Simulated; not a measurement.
# Run report: NbIn16Ga15As32, single-point calculation (part 1 of 2)

- system: NbIn16Ga15As32 (defect cell, 64 atoms in the cell)
- method: DFT PBE, scalar-relativistic, plane waves, PAW, spin-polarised

The structure derives from a Materials Project entry.

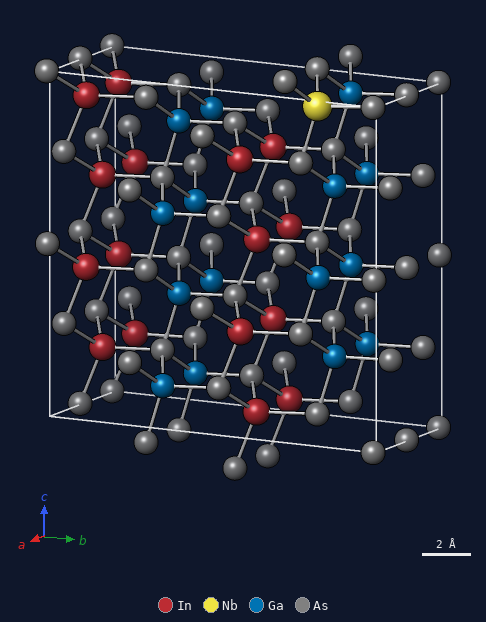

**Figure 1.** The structure (ball-and-stick view of the cell of the calculation, seen slightly off an axis; bonded neighbours outside the cell are drawn too). An atom can appear more than once, as a periodic image.

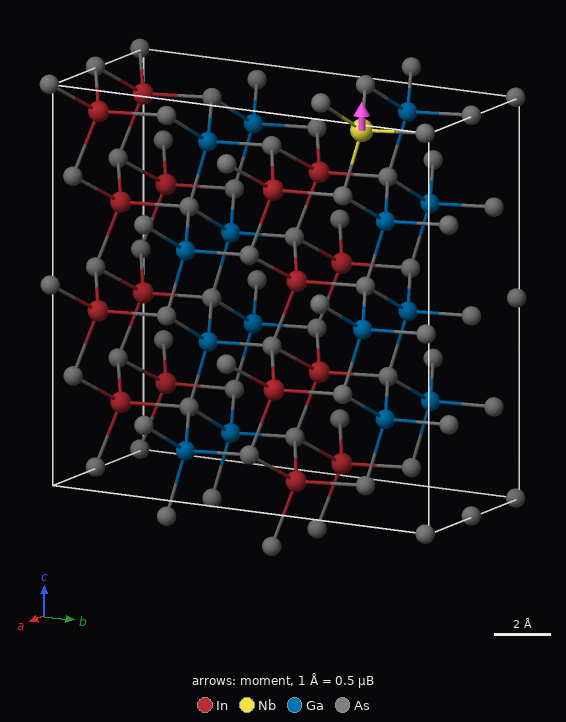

**Figure 2.** Magnetic moments of the sites as pink arrows (ball-and-stick view of the cell of the calculation, seen slightly off an axis; bonded neighbours outside the cell are drawn too); small moments hardly show. The run is collinear, so the axis drawn is arbitrary. Site moments: Nb17 (0.53 μB). They are counted near the atoms and needn't add up to the moment of the cell. Atoms are counted from 1 in the order of the input.

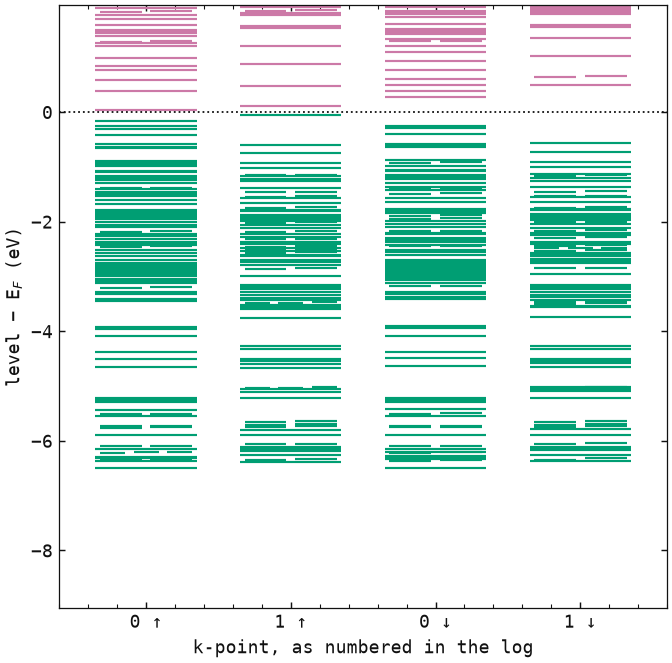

**Figure 3.** Kohn–Sham levels near the Fermi level (dotted) at the few k-points that the log prints; levels within 0.02 eV of each other stand side by side. The system is metallic on the full mesh.

The input and output of the run follow.

**Input file**
```yaml
crystal:
  lattice:
    - [4.22883, 7.324548, 0.0]
    - [0.0, -2.441516, -13.801021]
    - [-12.68649, 7.324548, -1.0e-06]
  atoms:
    - { symbol: In, position: [0.7626967461, 0.0647537957, 0.9199706013] }
    - { symbol: In, position: [0.2699023177, 0.0645941261, 0.9200877005] }
    - { symbol: In, position: [0.5162878329, 0.0643137352, 0.6716000027] }
    - { symbol: In, position: [0.3917409509, 0.5625072666, 0.7959539336] }
    - { symbol: In, position: [0.0162614873, 0.0643353447, 0.6711051745] }
    - { symbol: In, position: [0.890964161, 0.5605012741, 0.7960222969] }
    - { symbol: In, position: [0.2657479866, 0.0642740107, 0.4225883683] }
    - { symbol: In, position: [0.1414471889, 0.5621215696, 0.5465212213] }
    - { symbol: In, position: [0.7662753428, 0.064271836, 0.4228086222] }
    - { symbol: In, position: [0.6402382086, 0.5630206266, 0.5464919604] }
    - { symbol: In, position: [0.0160455765, 0.0640842709, 0.174919849] }
    - { symbol: In, position: [0.8905872231, 0.5624063773, 0.297490301] }
    - { symbol: In, position: [0.5156875546, 0.0644077124, 0.1722967601] }
    - { symbol: In, position: [0.3906808626, 0.5626719591, 0.2972791134] }
    - { symbol: In, position: [0.6407156973, 0.5611363682, 0.0467060829] }
    - { symbol: In, position: [0.1395099874, 0.5618280188, 0.0461273593] }
    - { symbol: Nb, position: [0.9520095498, 0.8103569069, 0.9812055265], spin: 0.53 }
    - { symbol: Ga, position: [0.4533572224, 0.812402254, 0.9826591908], spin: 0.02 }
    - { symbol: Ga, position: [0.7000999588, 0.8130155072, 0.7316440115], spin: 0.01 }
    - { symbol: Ga, position: [0.5783438781, 0.3109419998, 0.8585877813] }
    - { symbol: Ga, position: [0.2076435028, 0.8126859593, 0.7317786217] }
    - { symbol: Ga, position: [0.0778208015, 0.3117001914, 0.8580899363] }
    - { symbol: Ga, position: [0.4533965293, 0.8133201338, 0.4852789721] }
    - { symbol: Ga, position: [0.3279568096, 0.3117420134, 0.6088084426] }
    - { symbol: Ga, position: [0.9535031757, 0.8130564014, 0.4847071136] }
    - { symbol: Ga, position: [0.8281113783, 0.3117088652, 0.6090850009] }
    - { symbol: Ga, position: [0.2028266625, 0.8130226754, 0.2382113714], spin: 0.01 }
    - { symbol: Ga, position: [0.0780347868, 0.3111301323, 0.3593073191] }
    - { symbol: Ga, position: [0.704020902, 0.8133438319, 0.2384509727] }
    - { symbol: Ga, position: [0.5776955818, 0.3119616571, 0.3591508458] }
    - { symbol: Ga, position: [0.8270697795, 0.311709081, 0.1092011846] }
    - { symbol: Ga, position: [0.3278651653, 0.3115998352, 0.1089614336] }
    - { symbol: As, position: [0.9976482728, 0.9898567682, 0.9997046738], spin: -0.02 }
    - { symbol: As, position: [0.4982236145, 0.992262308, 1.0002745061] }
    - { symbol: As, position: [0.7488680488, 0.9925160032, 0.7485859381] }
    - { symbol: As, position: [0.6233769581, 0.491396701, 0.8743875372] }
    - { symbol: As, position: [0.2476526043, 0.9922396048, 0.7485083573] }
    - { symbol: As, position: [0.1243196576, 0.4918519063, 0.8739936346] }
    - { symbol: As, position: [0.4979498041, 0.9926242613, 0.4994717793] }
    - { symbol: As, position: [0.3732894425, 0.4915129488, 0.6241627569] }
    - { symbol: As, position: [0.9981331489, 0.9924402194, 0.49934761] }
    - { symbol: As, position: [0.8728670419, 0.4919149237, 0.6234153614] }
    - { symbol: As, position: [0.2489255197, 0.9924194089, 0.2499862378] }
    - { symbol: As, position: [0.1227701632, 0.4910274489, 0.3741449325] }
    - { symbol: As, position: [0.7468888234, 0.9928510128, 0.2500737912] }
    - { symbol: As, position: [0.6227227258, 0.4918085268, 0.3744702307] }
    - { symbol: As, position: [0.8732338992, 0.4919862178, 0.1250678558] }
    - { symbol: As, position: [0.3718376453, 0.4924502141, 0.1245983453] }
    - { symbol: As, position: [0.8151376064, 0.257789953, 0.9383406913] }
    - { symbol: As, position: [0.3133658442, 0.2578308265, 0.9381022882] }
    - { symbol: As, position: [0.5643222417, 0.2574952831, 0.6879055233] }
    - { symbol: As, position: [0.4397988732, 0.7561648643, 0.8121263716], spin: 0.01 }
    - { symbol: As, position: [0.0642671852, 0.2573742865, 0.6876822005] }
    - { symbol: As, position: [0.9394009609, 0.7564886309, 0.8098075902], spin: -0.01 }
    - { symbol: As, position: [0.3142755877, 0.2573064849, 0.4380079162] }
    - { symbol: As, position: [0.1888996745, 0.755904085, 0.5618351573] }
    - { symbol: As, position: [0.8140442203, 0.2575879524, 0.4381112356] }
    - { symbol: As, position: [0.6892888049, 0.7567580364, 0.5618719922] }
    - { symbol: As, position: [0.0638669597, 0.2574577448, 0.1874581451] }
    - { symbol: As, position: [0.9390382973, 0.7560698407, 0.3144493327] }
    - { symbol: As, position: [0.5635024526, 0.2575319251, 0.1881622905] }
    - { symbol: As, position: [0.4391989393, 0.756573848, 0.3142465864] }
    - { symbol: As, position: [0.6921566244, 0.7575085612, 0.0648904564], spin: -0.01 }
    - { symbol: As, position: [0.1865795699, 0.7577914316, 0.0640801792], spin: -0.01 }
magnetization:
  spin_polarized: true
basis:
  ecutwfc: 420
  fft_grid_basis: typed
kpoints:
  mp_grid: { grid: [2, 1, 1] }
hamiltonian:
  xc: pbe
  pseudopotentials: { kind: paw }
scf:
  occupations: { method: gaussian, width: 0.05 }
  n_extra_bands: 23
output:
  forces: true
  stress: false
  eigenvalues: true
  bader: false
  write_density: false
  volumetric_format: npy
  populations: true
  band_densities:
    - { e_range: [-0.25, 0.25] }
    - { e_range: [-1.2, 0.0] }
    - { e_range: [0.0, 1.2] }
  dos:
    e_range: [-30, 8]
    de: 0.02
    method: { smearing: { sigma: 0.03, scheme: gaussian } }
    projected: { site_lists: { As: [As], Ga: [Ga], In: [In], Nb: [Nb] } }
checkpoint:
  read: start.run
  write: ck
  compress: false
  write_wavefunctions: false
  write_every: 100000
```

Launched with:
```bash
dft run input.yaml --threads 8 --pin off --max-ram 16384MiB --backend cpu --events-out ev --progress --plain --runs-dir out
```

**Output**
```
Warning: the band count 471 (scf.n_extra_bands) hosts the net moment |M| = 0.5300 μB (N_el = 896) but caps the reachable moment at 2·n_bands − N_el = 46.0000 μB, below the 538 bands that the automatic rule leaves for it — a moment growing past the seed, or the majority channel's smearing tail, pins there with fewer empty majority states than that count leaves; raise or omit scf.n_extra_bands unless the cap is intended
Warning: checkpoint.read: spin seed differs: saved dad617b922a3…, current 750001e1fb72…; the loaded state replaces the seed-built initial guess (but the starting_ns of a DFT+U solve that opens without the state's occupation matrices), so the run may converge into the producing seed's basin, or, where the symmetry group that follows from this deck's starting moments and starting_ns does not hold the saved magnetisation, lose that magnetisation at its first build. Where atoms have moved since the state was saved, this difference can also decide whether moments are moved with them. A self-consistent run of this deck without the state starts from its starting moments and, under a DFT+U term, its starting_ns
scf.n_extra_bands = 23 over 448 filled bands (N_el = 896.0): the run solves 471 bands
Engine: dft, aarch64-unknown-linux-gnu
Pseudopotentials: kind: paw
Pseudopotential: In, paw, valence charge 13, recommended cutoff 420 eV (normal), In.paw
Pseudopotential: Nb, paw, valence charge 13, recommended cutoff 420 eV (normal), Nb.paw
Pseudopotential: Ga, paw, valence charge 13, recommended cutoff 420 eV (normal), Ga.paw
Pseudopotential: As, paw, valence charge 15, recommended cutoff 420 eV (normal), As.paw
Functional definition: PBE
  parameter kappa = 0.804
  parameter beta = 0.06672455060314922
  exchange = pbe_x(kappa = kappa, mu = beta*pi^2/3)
  correlation = pbe_c(beta = beta)
Crystal: 64 atoms, lattice volume = 1709.906 Å³
Basis set: ecut = 420 eV, 33435 PW (Γ), exchange–correlation on 120×192×200 points (8 copies of the dense FFT grid, shifted against one another)
Bands: 471, of which v1, the nominal top of the filled ones, is band 448 counted from 1 (447 counted from 0)
Symmetry: 1 space group operations
Space group: P1 (ITA 1), of the structure as read, at distance tolerance 1.2e-4 Å
Magnetic group: BNS 1.1 (UNI 1), of the structure as read, at distance tolerance 1.2e-4 Å
k-points: 2
Non-local potential: In, projectors of the file, l = 0: 2, l = 1: 2, l = 2: 2, l = 3: 2
Non-local potential: Nb, projectors of the file, l = 0: 3, l = 1: 2, l = 2: 2, l = 3: 1
Non-local potential: Ga, projectors of the file, l = 0: 2, l = 1: 2, l = 2: 3, l = 3: 1
Non-local potential: As, projectors of the file, l = 0: 2, l = 1: 2, l = 2: 3, l = 3: 1
PAW form: soft (Blöchl's): semilocal exchange-correlation on the pseudo side does not see the compensation charge
PAW one-centre angular grid: In, 590 points (default); XC on 64 Gauss nodes
PAW one-centre angular grid: Nb, 590 points (default); XC on 64 Gauss nodes
PAW one-centre angular grid: Ga, 590 points (default); XC on 64 Gauss nodes
PAW one-centre angular grid: As, 590 points (default); XC on 64 Gauss nodes
Initial density: read from a saved state, or passed on in memory by an earlier SCF of this step, an earlier step, the calling program or the single point that the run made first
Stability of the state it starts from, as read at its close in the collinear treatment: not read negative (Ritz values of 1 − χ₀K, real part plus size of imaginary part, from 0.86 to 0.91, by its mixing steps under no symmetry); its run was given moments
Starting moments: Σ|m| = 0.63 μB on 9 of 64 sites; this step starts from the density that it was given
Initial wavefunctions: pseudopotential atomic-orbital guess
Functional: x = pbe(κ = 0.804, μ = 0.2195149727645171), c = pbe(β = 0.06672455060314922)
iter 1 solved again at ethr=6.80e-8 eV; its pass at ethr=3.10e-3 eV (dr2=6.09e-4 eV) is discarded
SCF iter   1: F=—  HF=-306274.173204 eV  |F-HF|=—  |Δ(HF+E_count)|=         —  Δρ=4.79e-7 (↑4.79e-7 ↓3.26e-7)  dr2=1.84e-8  dr2_m=5.70e-10  M=1.000 μB ∫|m|=1.296 μB  β_m=0.30  ethr=6.80e-8  ⟨swp⟩=4.0  Hψ=12384  notcnv=0
eigensolver tolerance schedule: the retry pair's looser diagonalisation over-reported the residual by 33090.07 of it (diagonalisation noise at 2.65 of the residual, at the tolerance the schedule requests for it); recorded, not acted on — ethr = c·dr2/N_el stays at c = 1.0e-1
preconditioner: auto → Resta (q_TF=auto, 2.450 Å⁻¹)  ε∞=4.2  [insulator: Δε(μ)=0.088 eV  Ē_g=11.887 eV  σ=0.050 eV  W_gap=0.79  n_scr=428 (ndim 8)  ℏωp=21.4 eV  f_vac=0.100  D(μ)=5.23/eV (n_scr^D=8)  ε∞_Penn≈4.2]
spin=Collinear: Resta preconditioning applied to the charge; magnetization (m = ρ↑ − ρ↓) channel mixes plain (no charge-response kernel on spin).
SCF iter   2: F=—  HF=-306274.172896 eV  |F-HF|=—  |Δ(HF+E_count)|=   3.08e-4  Δρ=3.18e-7 (↑3.18e-7 ↓1.52e-7)  dr2=3.68e-9  dr2_m=3.77e-10  M=1.000 μB ∫|m|=1.296 μB  β_m=0.37  ethr=2.06e-12  ⟨swp⟩=7.0  Hψ=8508  notcnv=0
SCF iter   3: F=-306274.172896 eV  HF=-306274.172896 eV  |F-HF|=2.33e-9  |Δ(HF+E_count)|=   1.57e-9  Δρ=2.38e-7 (↑2.38e-7 ↓1.12e-7)  dr2=1.92e-9  dr2_m=2.25e-10  M=1.000 μB ∫|m|=1.296 μB  ethr=1.00e-12  ⟨swp⟩=1.0  Hψ=4116  notcnv=0
SCF 1 converged in 3 iterations: F = -306274.172896 eV  dr2 = 1.92e-9
  greatest PAW one-centre occupation: 0.999 electrons in one spin orbital (limit 2), on the As atom at site 62 (counted from 0), in its partial waves of l = 2
NSCF: frozen V_eff on 2 k-points
SCF converged after 3 iterations
Magnetization: 1.0000 μB (448.5000 up, 447.5000 down)
Absolute magnetization: 1.2891 μB (∫|ρ↑−ρ↓|, with the PAW one-centre terms)
Spin contamination: 0.0323 ħ² per cell (⟨S²⟩ above its minimum at these occupations)
Per-site moments (μB) at R_I (Å): [(0.002731049758786799, 1.080674690589111), (0.003722279145440435, 1.0819577227791142), (4.247878296393032e-5, 1.0838074303374103), (-0.0001027365550119855, 1.0807607692993828), (-0.00011305034780960383, 1.0820783824029994), (0.004364421259970285, 1.0814371559981941), (-6.930610887784315e-5, 1.084380756581422), (-9.224090018759104e-5, 1.0835028025016444), (0.00012805394672029354, 1.084209249502835), (-8.726949963350444e-5, 1.0824126867137096), (0.0030098818766518608, 1.0825110731294072), (-0.00012624478324893678, 1.0833515813733041), (7.743542339582288e-5, 1.0839832428765137), (2.9678453747874536e-5, 1.08357532229746), (0.004586299325996436, 1.0816584162081457), (0.003722937960272256, 1.0810340310485416), (0.5272384787794139, 1.0221060160719686), (0.01570970031032748, 1.0240522156017777), (0.0054460868936611374, 1.0220427185155705), (-0.0003098957896096113, 1.0273247478030203), (0.004152480204709523, 1.0223822439086816), (0.0011856726618014464, 1.0256163156671116), (0.0016104372128977037, 1.0207747508573366), (-9.57738180055501e-5, 1.0234251602392583), (7.030765067574191e-5, 1.02121991542723), (0.0003172441763649834, 1.025907803932805), (0.005500541743485098, 1.0214809475157562), (1.8394248214684182e-5, 1.0241420080199954), (0.0047250625859065806, 1.0221430825701778), (-4.120225617275299e-5, 1.0238560495333093), (-0.000322463414119504, 1.0263233008269914), (0.002451615676391255, 1.0295817279729593), (-0.019472892881247393, 1.0221060160719686), (7.522442066909218e-5, 1.0240522156017777), (0.00014650784237114122, 1.0220427185155705), (0.0013150730080340996, 1.0273247478030203), (0.0004738713371804918, 1.0223822439086816), (1.2743563144909765e-6, 1.0256163156671116), (0.0012485183482735822, 1.0207747508573366), (-0.00022831253690668558, 1.0234251602392583), (-0.00043707872274296013, 1.02121991542723), (0.0013067883949936176, 1.025907803932805), (-0.00029019041975685494, 1.0214809475157562), (-0.0007295964741065453, 1.0241420080199954), (1.0089738600918529e-5, 1.0221430825701778), (-1.895885564485266e-5, 1.0238560495333093), (0.0005671272175563092, 1.0263233008269914), (0.0031506150383271312, 1.0295817279729593), (-0.001216951686672834, 1.0511480589055529), (0.0007895291192947086, 1.050955935265711), (0.0008098470919324543, 1.0495513596129167), (0.005956091146683857, 1.0516673208318283), (-0.0005745842318741926, 1.0490024010755883), (-0.013643843831870011, 1.0541851909729718), (-0.0002068575641774927, 1.0514017113207157), (0.0004334873531885515, 1.0494828820267241), (7.55403988905149e-5, 1.0520291880370145), (0.0014296320067424039, 1.047773581329746), (-0.0002935190832256802, 1.0528591960878906), (0.001558417876484643, 1.0493926423027533), (0.0011645861702233313, 1.0517522976448277), (0.00496745411154167, 1.0511817326558117), (-0.013571072466274783, 1.0555950642909284), (-0.013824634060108457, 1.0556595874124446)]
Free energy (F): -306274.172896 eV
Harris-Foulkes:  -306274.172896 eV  (|F-HF|=2.33e-9)
Internal energy: -306274.166354 eV  (E = F + TS)
E sigma→0 (E₀):  -306274.169625 eV
Entropy (-TS):   -0.006541 eV (-0.102 meV/atom)
Fermi energy:    7.555949 eV
--- Per-component energies (eV) ---
  E_band       = -10665.854449
  E_kinetic    = 9295.410506
  E_local      = -117387.707312  (includes V_loc(G=0)·N_el)
  E_nonlocal   = -9091.602944
  E_hartree    = 57713.335056
  E_xc         = -7172.468112
  E_vxc        = -5182.111908  (∫ρ·V_xc dr)
  E_paw        = -158123.591294  (= ΣΔE_a)
  E_vpaw       = -3726.514656  (= ΣTr[D̂ρ^β])
  E_aug_tail   = -0.000915  (compensation charges beyond the density's cutoff)
  E_ewald      = -81507.541340
  E_smearing   = -0.006541  (= −TS)
  E_closure    = 0.000000  (closes the sum)
  Σ components = -306274.172896   (vs F -306274.172896, Δ=0.00e0)
```

Timing: the run behind this (64 atoms in its input, 3 SCF iterations) needed 6.9 min of wall time on 8 threads of Arm Neoverse V1, with a peak memory of 14 GiB. The machine was shared with other jobs. The program was a development build.
